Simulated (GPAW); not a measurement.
# AgI (Iodargyrite): optical spectrum from first principles

Aim: the dielectric function of AgI (Iodargyrite), and the optical constants that follow from it. The cell comes from an older database entry, whose edges can differ from later determinations, mostly by under a per cent.

Method: DFT, PBE, plane-wave PAW (GPAW data sets), scalar-relativistic, RPA, optical limit, in GPAW 26.7.0.

The database entry behind the starting cell is an old determination (1935), so it need not match the best structure at ambient conditions.

## (1) The starting structure

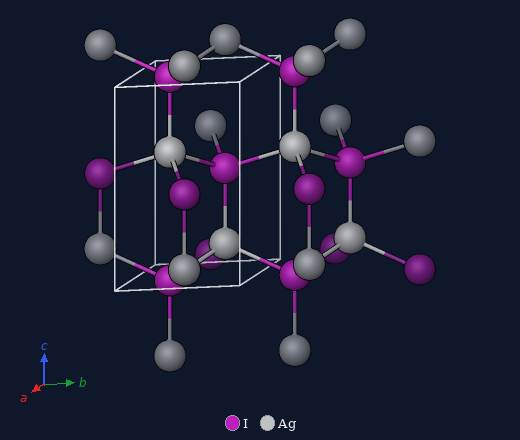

The starting structure, seen slightly off an axis (iodine pink, silver light grey). 1×2×1 cells are drawn. Some periodic images of atoms are drawn too.

## (2) Ground state

The self-consistent density comes first; it also tells whether there is a gap, which decides the occupations and the need for a Drude term.

This step: DFT, PBE, plane-wave PAW (GPAW data sets), scalar-relativistic, ground state (GPAW 26.7.0).

The input, gs.py:

```python
from ase import Atoms
from ase.dft.bandgap import bandgap
from gpaw import GPAW, PW, FermiDirac

atoms = Atoms(['I', 'I', 'Ag', 'Ag'],
              cell=[[4.590000000000, 0.000000000000, 0.000000000000],
                    [-2.295000000000, 3.975056603400, 0.000000000000],
                    [0.000000000000, 0.000000000000, 7.520000000000]],
              scaled_positions=[[0.333333333300, 0.666666666700, 0.500000000000],
                                [0.666666666700, 0.333333333300, 0.000000000000],
                                [0.333333333300, 0.666666666700, 0.130000000000],
                                [0.666666666700, 0.333333333300, 0.630000000000]],
              pbc=[True, True, True])
atoms.calc = GPAW(mode=PW(500), xc='PBE', kpts={'size': (6, 6, 3), 'gamma': True},
                  occupations=FermiDirac(0.05), maxiter=150, txt='gs.txt')
print('energy (eV)', atoms.get_potential_energy())
print('Fermi level (eV)', atoms.calc.get_fermi_level())
print('valence electrons', atoms.calc.get_number_of_electrons())
print('gap (eV)', bandgap(atoms.calc, output=None)[0])
print('direct gap (eV)', bandgap(atoms.calc, direct=True, output=None)[0])
atoms.calc.write('gs.gpw')
```

Started as:

```
> OMP_NUM_THREADS=1 python gs.py
```

Numbers of over 12 decimals in the logs are rounded to 6 here.

What it wrote:

```text
__  _  _
 | _ |_)|_||  |
 |__||  | ||/\| - 26.7.0

Versions:
  Python: 3.12.14
  ASE:    3.29.0
  Numpy:  2.5.5
  Scipy:  1.18.1
  Libxc:  7.0.0

Input parameters:
  mode=PW(ecut=500.0),
  kpts=MonkhorstPack(size=(6, 6, 3), gamma=True),
  maxiter=150,
  occupations=Occupations(name='fermi-dirac', width=0.05, fixmagmom=False),
  xc=XC(name='PBE')

Diagonalizing LCAO Hamiltonian
Converting LCAO to pw mode

            Ag
        I

        Ag

            I

Atoms  # Å, Bohr magnetons
|   | symbol |         x |        y |        z |    initial magnetic moments |
| 0 |      I | -0.000000 | 2.650038 | 3.760000 | ( 0.0000,  0.0000,  0.0000) |
| 1 |      I |  2.295000 | 1.325019 | 0.000000 | ( 0.0000,  0.0000,  0.0000) |
| 2 |     Ag | -0.000000 | 2.650038 | 0.977600 | ( 0.0000,  0.0000,  0.0000) |
| 3 |     Ag |  2.295000 | 1.325019 | 4.737600 | ( 0.0000,  0.0000,  0.0000) |

Unit cell  # Å
| periodic |         x |        y |        z |  lengths |     angles |
|      yes |  4.590000 | 0.000000 | 0.000000 | 4.590000 |  90.000000 |
|      yes | -2.295000 | 3.975057 | 0.000000 | 4.590000 |  90.000000 |
|      yes |  0.000000 | 0.000000 | 7.520000 | 7.520000 | 120.000000 |

Number of symmetries: 6
Symmetry operations  # r_c * U_cc + t_c -> r_c
|   | kind |            matrix            |
| 0 |  σ   |  1, 1, 0,  0,-1, 0,  0, 0, 1 |
| 1 |  E   |  1, 0, 0,  0, 1, 0,  0, 0, 1 |
| 2 |  C3  |  0, 1, 0, -1,-1, 0,  0, 0, 1 |
| 3 |  σ   |  0,-1, 0, -1, 0, 0,  0, 0, 1 |
| 4 |  σ   | -1, 0, 0,  1, 1, 0,  0, 0, 1 |
| 5 |  C3  | -1,-1, 0,  1, 0, 0,  0, 0, 1 |

BZ-sampling:
  Number of BZ points: 108
  Number of IBZ points: 17

  Monkhorst-Pack size: [6, 6, 3]
  Monkhorst-Pack shift: [0.083333, 0.083333, 0.0]

K-points  # in reciprocal-cell coordinates
|     |                                coordinates |     weight |
|   0 | (  0.00000000,   0.00000000,   0.00000000) | 0.00925926 |
|   1 | (  0.00000000,   0.00000000,   0.33333333) | 0.01851852 |
|   2 | (  0.16666667,   0.00000000,  -0.33333333) | 0.05555556 |
|   3 | (  0.16666667,   0.00000000,   0.00000000) | 0.05555556 |
|   4 | (  0.16666667,   0.00000000,   0.33333333) | 0.05555556 |
|   5 | (  0.33333333,  -0.16666667,   0.00000000) | 0.05555556 |
|   6 | (  0.33333333,  -0.16666667,   0.33333333) | 0.11111111 |
|   7 | (  0.33333333,   0.00000000,  -0.33333333) | 0.05555556 |
|   8 | (  0.33333333,   0.00000000,   0.00000000) | 0.05555556 |
|   9 | (  0.33333333,   0.00000000,   0.33333333) | 0.05555556 |
| ... |                                            |            |
|  16 | (  0.50000000,   0.50000000,   0.33333333) | 0.05555556 |

Plane wave coefficients: 3526
Cutoff: 500.0 eV

Spin-components: 1 (collinear spins)
Bands:           32
Projectors:      22
Spin-degeneracy: 2
Datatype:        complex128

Parallelization:
  kpt:    1
  domain: 1
  band:   1

Density:
  Valence electrons: 48.0
  Components: 1
  Grid points: [24 24 40]
  Charge: 0.0  # |e|

Potential:
  Grid points: [24 24 40]

species:
  I:
    name:    Iodine
    id:
    Z:       53.0
    valence: 7
    core:    46
    charge:  0.0  # [|e|]
    compensation charges:
      type: gauss
      rc: 0.37  # [Å]
      lmax: 2
    cutoffs:
      filter: 2.06  # [Å]
      core: 2.90  # [Å]
    projectors
    | kind |    occ | energy [eV] | rcut [Å] |
    |   5s |  2.000 |     -17.382 |    1.164 |
    |   5p |  5.000 |      -7.088 |    1.164 |
    |    s |        |       9.829 |    1.164 |
    |    p |        |      20.123 |    1.164 |
    |    d |        |       0.000 |    1.164 |

    Using partial waves for I as LCAO basis

  Ag:
    name:    Silver
    id:
    Z:       47.0
    valence: 17
    core:    30
    charge:  0.0  # [|e|]
    compensation charges:
      type: gauss
      rc: 0.40  # [Å]
      lmax: 2
    cutoffs:
      filter: 2.35  # [Å]
      core: 2.19  # [Å]
    projectors
    | kind |    occ | energy [eV] | rcut [Å] |
    |   5s |  1.000 |      -4.401 |    1.286 |
    |   4p |  6.000 |     -58.577 |    1.328 |
    |   5p |  0.000 |      -0.738 |    1.328 |
    |   4d | 10.000 |      -7.446 |    1.180 |
    |    s |        |      22.811 |    1.286 |
    |    d |        |      19.766 |    1.180 |

    Using partial waves for Ag as LCAO basis

Reference energy: -676277.244040  # eV

eigensolver:
  PPCG
  Converge bands: occupied
  niter=2

density mixing:
  MSR1-Mixer
  Pratt-step length: 0.05
  Maximum mixing coefficient: 0.75
  Old densities: 10
  SVD Regularization: 0.005
  Good broyden scale: 1.0
  Trust region scale: 1.0
  Backstep threshold: 4.0
  History deletion threshold: 6.0
  Fourier metric: weight=20.0, sigma=0.015

occupation numbers:
  Fermi-Dirac:
    width: 0.0500  # eV

poisson solver:
  ecut: 4000.0  # eV

xc functional:
  name: PBE with 2 nearest neighbor stencil

convergence criteria:
- Maximum [total energy] change in last 3 cyles: 0.0005 eV / valence electron
- Maximum integral of absolute [dens]ity change: 0.0001 electrons / valence electron
- Maximum integral of absolute [eigenst]ate change: 4e-08 eV^2 / valence electron
maximum number of iterations: 150

SCF iterations
|iter     |      energy | eigst |  dens |
|iter:   1||   -9.855393 | -0.57 |       |
|iter:   2||   -9.819389 | -2.71 | -1.62 |
|iter:   3||   -9.715181 | -1.96 | -1.65 |
|iter:   4||   -9.711995 | -3.23 | -2.00 |
|iter:   5||   -9.712078c| -3.99 | -2.35 |
|iter:   6||   -9.712116c| -5.71 | -3.33 |
|iter:   7||   -9.712123c| -6.78 | -3.74 |
|iter:   8||   -9.712123c| -7.53c| -4.83c|

Converged in 8 steps
SCF loop duration: 26.759 s (3.345 s/step)
Energy contributions relative to reference atoms: (reference = -676277.244040)

Energy contributions:
  Kinetic:          19.291504
  Coulomb:         -19.100423
  Zero:              0.155400
  External:          0.000000
  Xc:              -10.058603
  Entropy:          -0.000000
  Spinorbit:         0.000000
  ----------------------------
  Free energy:      -9.712123
  Extrapolated:     -9.712123

dipole moment: (0.000021, 0.000036, -39.886047)  # |e|*Ang

Fermi level: 3.729
Eigenvalues  # (at kpt = [0.000, 0.000, 0.000])
| band index |      eig [eV] | occ [0-2] |
|          0 |       -51.053 |     2.000 |
|        ... |               |           |
|         16 |         0.022 |     2.000 |
|         17 |         0.022 |     2.000 |
|         18 |         0.109 |     2.000 |
|         19 |         2.266 |     2.000 |
|         20 |         2.266 |     2.000 |
|         21 |         2.981 |     2.000 |
|         22 |         3.016 |     2.000 |
|         23 |         3.016 |     2.000 |
|         24 |         4.390 |     0.000 |
|         25 |         5.708 |     0.000 |
|         26 |         8.796 |     0.000 |
|         27 |         8.796 |     0.000 |
|         28 |         8.927 |     0.000 |
|         29 |         9.726 |     0.000 |
|         30 |         9.726 |     0.000 |
|         31 |        10.374 |     0.000 |

Gap: 1.374 eV
Transition (v -> c):
  (s=0, k=0, n=23, [0.00, 0.00, 0.00]) -> (s=0, k=0, n=24, [0.00, 0.00, 0.00])
No difference between direct/indirect transitions

--- standard output ---
energy (eV) -9.712123
Fermi level (eV) 3.729205
valence electrons 48.0
gap (eV) 1.373721
direct gap (eV) 1.373721
```

The job ended after 30 s (1 thread of Arm Neoverse V1, shared host; peak memory 0.2 GiB).

This step gave:

```
energy                 : -9.712 eV
Fermi energy           : 3.729 eV
gap on the k-mesh      : 1.374 eV
direct gap on the mesh : 1.374 eV
electrons              : 48
```

There is a gap, 1.37 eV on this mesh (points off the mesh can give less), so no carriers' term is needed.

## (3) Bands for the response

The response needs many more empty bands than the density does.

This step: DFT, PBE, plane-wave PAW (GPAW data sets), scalar-relativistic, bands at fixed density (GPAW 26.7.0).

The input, nscf.py:

```python
from ase.dft.bandgap import bandgap
from gpaw import GPAW, FermiDirac

calc = GPAW('gs.gpw').fixed_density(kpts={'size': (9, 9, 4), 'gamma': True}, nbands=126, convergence={'bands': 120},
                                    occupations=FermiDirac(0.001), txt='nscf.txt')
print('gap (eV)', bandgap(calc, output=None)[0])
print('direct gap (eV)', bandgap(calc, direct=True, output=None)[0])
print('top band over the Fermi level (eV)', min(calc.get_eigenvalues(kpt=k)[119] for k in range(len(calc.get_ibz_k_points()))) - calc.get_fermi_level())
calc.write('full.gpw', mode='all')
```

Started as:

```
> OMP_NUM_THREADS=1 python nscf.py
```

What it wrote:

```text
Diagonalizing LCAO Hamiltonian
Converting LCAO to pw mode
convergence criteria:
- Maximum integral of absolute [eigenst]ate change: 4e-08 eV^2 / valence electron
maximum number of iterations: 150

SCF iterations
|iter     |      energy | eigst |  dens |
|iter:   1||             | +3.83 |       |
|iter:   2||             | +2.63 |       |
|iter:   3||             | +1.68 |       |
|iter:   4||             | +0.73 |       |
|iter:   5||             | -0.04 |       |
|iter:   6||             | -0.66 |       |
|iter:   7||             | -1.24 |       |
|iter:   8||             | -1.72 |       |
|iter:   9||             | -2.25 |       |
|iter:  10||             | -2.70 |       |
|iter:  11||             | -3.20 |       |
|iter:  12||             | -3.65 |       |
|iter:  13||             | -4.16 |       |
|iter:  14||             | -4.63 |       |
|iter:  15||             | -5.14 |       |
|iter:  16||             | -5.60 |       |
|iter:  17||             | -6.02 |       |
|iter:  18||             | -6.36 |       |
|iter:  19||             | -6.64 |       |
|iter:  20||             | -6.88 |       |
|iter:  21||             | -7.10 |       |
|iter:  22||             | -7.30 |       |
|iter:  23||             | -7.45c|       |
SCF steps: 23
  __  _  _
 | _ |_)|_||  |
 |__||  | ||/\| - 26.7.0

Versions:
  Python: 3.12.14
  ASE:    3.29.0
  Numpy:  2.5.5
  Scipy:  1.18.1
  Libxc:  7.0.0

Input parameters:
  mode=PW(ecut=500.0),
  convergence={'bands': 120},
  gpts=array([24, 24, 40]),
  kpts=MonkhorstPack(size=(9, 9, 4), gamma=True),
  maxiter=150,
  nbands=126,
  occupations=Occupations(name='fermi-dirac', width=0.001, fixmagmom=False),
  parallel={},
  xc=XC(name='PBE')

--- standard output ---
gap (eV) 1.373721
direct gap (eV) 1.373721
top band over the Fermi level (eV) 38.904731
```

Wall time 13 min (1 thread); peak memory 0.52 GiB.

## (4) Dielectric function, RPA

Transitions between filled and empty bands, summed over the zone, give the optical response, so mesh, band count and broadening shape it.

The induced potential is part of this response.

This step: DFT, PBE, plane-wave PAW (GPAW data sets), scalar-relativistic, RPA, optical limit (GPAW 26.7.0).

The input, df.py:

```python
from gpaw.response.df import DielectricFunction

df = DielectricFunction('full.gpw', frequencies={'type': 'nonlinear', 'domega0': 0.03, 'omega2': 8},
                        ecut=50,
                        eta=0.15,
                        nbands=120,
                        txt='df.txt')
for direction in ['x', 'z']:
    df.get_dielectric_function(xc='RPA', direction=direction, filename=f'df_{direction}.csv')
```

Started as:

```
> OMP_NUM_THREADS=1 python df.py
```

What it wrote:

```text
Using integrator: PointIntegrator
NonLinearFrequencyDescriptor(from 0.000 to 98.221 eV, 539 points)
Nonperiodic BCs:  [False False False]
Using integrator: PointIntegrator
NonLinearFrequencyDescriptor(from 0.000 to 98.221 eV, 539 points)
Nonperiodic BCs:  [False False False]

Calculating chi0 body with:
    Ground state adapter containing:
    Number of spins: 1
    Number of kpoints: 324
    Number of irreducible kpoints: 43
    Number of completely occupied states: 24
    Number of partially occupied states: 24

    Linear response parametrization:
    q_c: [0.0, 0.0, 0.0]
    Number of frequency points: 539
    Planewave cutoff: 50.0
    Number of bands: 120
    Number of planewaves: 111
    Broadening (eta): 0.15

Integrating chi0 body.

Symmetries of q_c:
    Direct symmetries (Uq -> q): 6
    Indirect symmetries (TUq -> q): 6
In total 12 allowed symmetries.

43 groups of equivalent kpoints. 86.728395% reduction.

Integral kind: spectral function

Calculating chi0 optical extensions with:
    Ground state adapter containing:
    Number of spins: 1
    Number of kpoints: 324
    Number of irreducible kpoints: 43
    Number of completely occupied states: 24
    Number of partially occupied states: 24

    Linear response parametrization:
    Number of frequency points: 539
    Planewave cutoff: 50.0
    Number of bands: 120
    Number of planewaves: 111
    Broadening (eta): 0.15
Integrating chi0 head and wings.

Symmetries of q_c:
    Direct symmetries (Uq -> q): 6
    Indirect symmetries (TUq -> q): 6
In total 12 allowed symmetries.

43 groups of equivalent kpoints. 86.728395% reduction.

Integral kind: spectral function wings
```

Elapsed: 1.8 min, on 1 thread; peak memory 0.57 GiB.

This step gave:

| Item | Value |
| --- | --- |
| electronic dielectric constant ε∞, mean over x, y and z (by symmetry where fewer were run) | 4.935 |
| main peak of Im epsilon, first axis | 6.094 eV |

The Im ε has structure finer than the step of the table below, so its rows give means over 1 eV, whole bins alone (the curve runs from 0 to 14.0 eV). Peaks (eV: height): E ∥ x 4.7: 4.28, 6.1: 5.43; E ∥ z 2.0: 2.08, 3.8: 4.60, 4.9: 6.24, 6.2: 6.16, 7.2: 4.89.

Values under the direct gap are tails of Lorentzian lines. The Im ε by photon energy; means over each step:

| photon energy (eV) | E ∥ x | E ∥ z |
| --- | --- | --- |
| 1 | 0.285 | 0.306 |
| 2 | 0.914 | 1.07 |
| 3 | 1.86 | 1.84 |
| 4 | 3.57 | 3.92 |
| 5 | 3.83 | 4.39 |
| 6 | 4.67 | 4.71 |
| 7 | 4.43 | 4.45 |
| 8 | 3.83 | 3.80 |
| 9 | 2.57 | 2.68 |
| 10 | 1.79 | 1.83 |
| 11 | 1.39 | 1.28 |
| 12 | 1.02 | 0.973 |
| 13 | 0.834 | 0.842 |

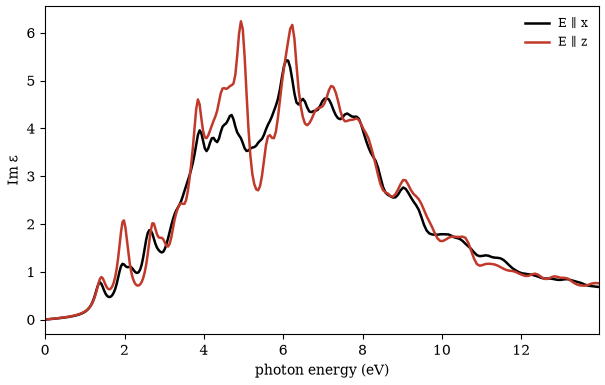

Im ε against photon energy.

Re ε against photon energy:

| photon energy (eV) | E ∥ x | E ∥ z |
| --- | --- | --- |
| 0 | 4.87 | 5.07 |
| 1 | 5.21 | 5.44 |
| 2 | 5.31 | 5.08 |
| 3 | 5.60 | 5.51 |
| 4 | 4.65 | 4.95 |
| 5 | 3.32 | 1.87 |
| 6 | 3.26 | 3.77 |
| 7 | 1.50 | 1.55 |
| 8 | -0.260 | -0.213 |
| 9 | -0.155 | -0.105 |
| 10 | -0.185 | -0.385 |
| 11 | -0.117 | -0.246 |
| 12 | -0.0240 | 0.0219 |
| 13 | 0.233 | 0.208 |

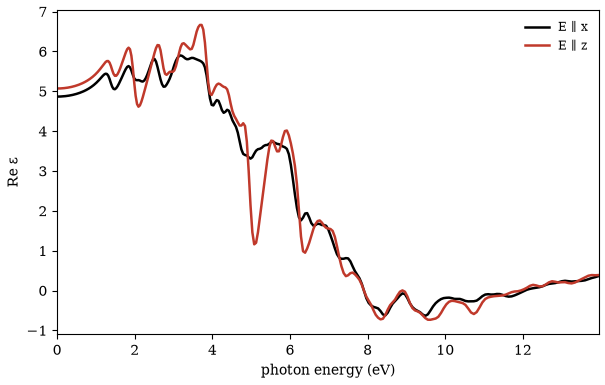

Re ε, plotted against photon energy.

The loss function −Im 1/ε at q → 0 has structure finer than the step of the table below, so its rows give means over 1 eV, whole bins alone (the curve runs from 0 to 14.0 eV). Peaks (eV: height): E ∥ x 13.6: 1.22; E ∥ z 13.4: 1.24.

Values under the direct gap are tails of Lorentzian lines. Loss function −Im 1/ε at q → 0 against energy loss; means over each step:

| energy loss (eV) | E ∥ x | E ∥ z |
| --- | --- | --- |
| 1 | 0.0103 | 0.00981 |
| 2 | 0.0301 | 0.0354 |
| 3 | 0.0528 | 0.0484 |
| 4 | 0.0940 | 0.0848 |
| 5 | 0.138 | 0.157 |
| 6 | 0.153 | 0.148 |
| 7 | 0.207 | 0.206 |
| 8 | 0.261 | 0.262 |
| 9 | 0.381 | 0.366 |
| 10 | 0.546 | 0.518 |
| 11 | 0.713 | 0.754 |
| 12 | 0.984 | 1.02 |
| 13 | 1.13 | 1.12 |

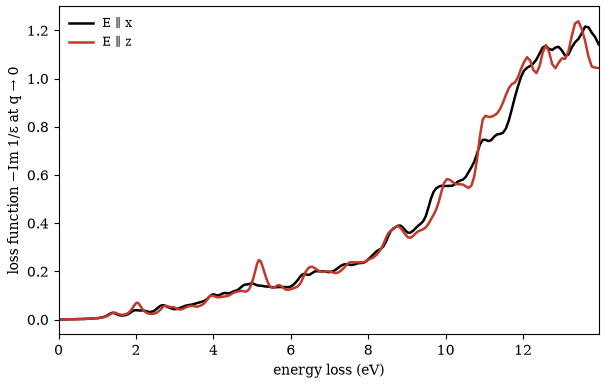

Loss function −Im 1/ε at q → 0, plotted against energy loss.

The reflectivity at normal incidence has structure finer than the step of the table below, so its rows give means over 1 eV, whole bins alone (the curve runs from 0 to 14.0 eV). Peaks (eV: height): E ∥ x 3.8: 21.8, 6.1: 25.8, 8.4: 29.7, 9.5: 28.8; E ∥ z 1.9: 18.8, 3.8: 24.2, 5.0: 28.5, 6.3: 29.3, 8.3: 31.0, 9.6: 30.2, 10.7: 29.5.

Table of reflectivity at normal incidence by photon energy; means over each step:

| photon energy (eV) | E ∥ x (%) | E ∥ z (%) |
| --- | --- | --- |
| 1 | 15.2 | 16.0 |
| 2 | 16.3 | 16.6 |
| 3 | 18.0 | 18.6 |
| 4 | 20.6 | 22.4 |
| 5 | 19.6 | 21.8 |
| 6 | 23.0 | 23.5 |
| 7 | 24.1 | 24.4 |
| 8 | 28.1 | 28.6 |
| 9 | 26.0 | 26.1 |
| 10 | 23.3 | 26.2 |
| 11 | 20.8 | 23.9 |
| 12 | 17.9 | 16.4 |
| 13 | 12.1 | 12.2 |

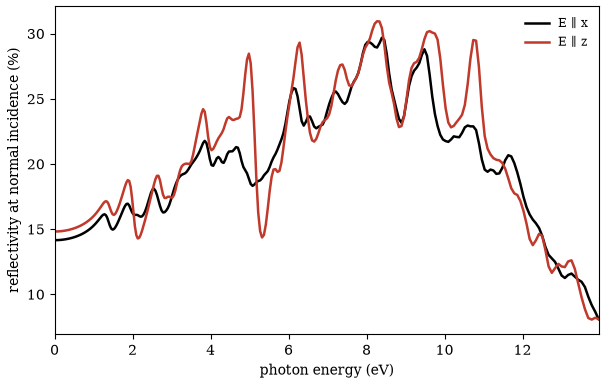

Reflectivity at normal incidence, plotted against photon energy.

Table of refractive index n and extinction k by photon energy:

| photon energy (eV) | n, E ∥ x | k, E ∥ x | n, E ∥ z | k, E ∥ z |
| --- | --- | --- | --- | --- |
| 0 | 2.21 | 0 | 2.25 | 0 |
| 2 | 2.32 | 0.246 | 2.30 | 0.439 |
| 4 | 2.30 | 0.797 | 2.37 | 0.819 |
| 6 | 2.17 | 1.20 | 2.25 | 1.14 |
| 8 | 1.37 | 1.46 | 1.38 | 1.46 |
| 10 | 0.897 | 0.995 | 0.807 | 1.02 |
| 12 | 0.689 | 0.707 | 0.695 | 0.679 |

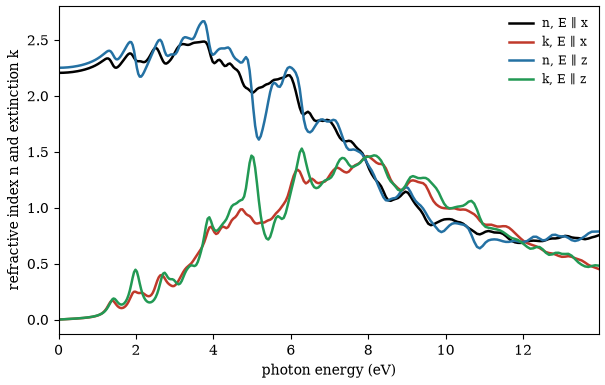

Refractive index n and extinction k against photon energy.

At chosen wavelengths:

| wavelength (nm) | n x | k x | R (%) x | 1/α x | n z | k z | R (%) z | 1/α z |
| --- | --- | --- | --- | --- | --- | --- | --- | --- |
| 1064 | 2.32 | 0.069 | 15.8 | 1.2 µm | 2.37 | 0.066 | 16.6 | 1.3 µm |
| 800 | 2.27 | 0.112 | 15.1 | 568 nm | 2.33 | 0.146 | 16.2 | 436 nm |
| 633 | 2.34 | 0.249 | 16.5 | 202 nm | 2.38 | 0.430 | 18.0 | 117 nm |
| 532 | 2.34 | 0.209 | 16.4 | 202 nm | 2.31 | 0.154 | 15.8 | 274 nm |
| 450 | 2.29 | 0.360 | 16.4 | 99 nm | 2.39 | 0.412 | 18.0 | 87 nm |
| 405 | 2.42 | 0.328 | 18.1 | 98 nm | 2.40 | 0.322 | 17.6 | 100 nm |
| 248 | 2.03 | 0.898 | 18.7 | 22 nm | 2.00 | 1.461 | 28.2 | 14 nm |

Below the direct gap, k and the depth come from the tails of the Lorentzian lines, not from transitions.

Rows near the edge hang on the gap, which this functional as a rule makes too small, and phonon-assisted absorption is left out.

## (5) Outcome

```json
{"electronic dielectric constant ε∞, mean over x, y and z (by symmetry where fewer were run) (RPA)": "4.93", "main peak of Im epsilon, first axis": "6.09 eV"}
```

**Reading.** At this level (PBE, RPA) AgI has a mean ε∞ = 4.93 and n = 2.25 at 1550 nm (E ∥ x), and Im ε peaks at 6.1 eV (E ∥ x). On the mesh the gap is 1.37 eV and the least direct gap 1.37 eV. Local fields change the static value along x from 5.48 to 4.87 (-11 %). Distinct maxima of Im ε, read by a parabola through the highest points, lie at 3.90 eV (4.0), 4.69 eV (4.3), 6.09 eV (5.4) and 7.08 eV (4.6) for E ∥ x. The static values by axis are 4.87 (x), 5.07 (z). Excitons and phonon-assisted transitions are missing; PBE gaps are as a rule too small, which pulls the onset down and ε∞ up. Spin-orbit coupling is left out although heavy atoms are present. The sum runs over mesh points, so small or evenly spaced maxima can still be ripples of the mesh. In this version of GPAW the matrix elements of the optical limit are incomplete, which can lower ε − 1 by up to a tenth where first-row anions or d states rule, and shift it by more in d metals.

[Machine, clock and banner lines and Python warnings are left out of the logs.]

[Logs are printed without paths, hosts, clocks, repeated set-up lines and the standing remarks that a program may print on its own settings, such as how far it seeks lower states.]

[Hosts, paths, dates, database ids (printed as entryN), source tags and the programs' standing remarks are cut or masked in the printed files.]
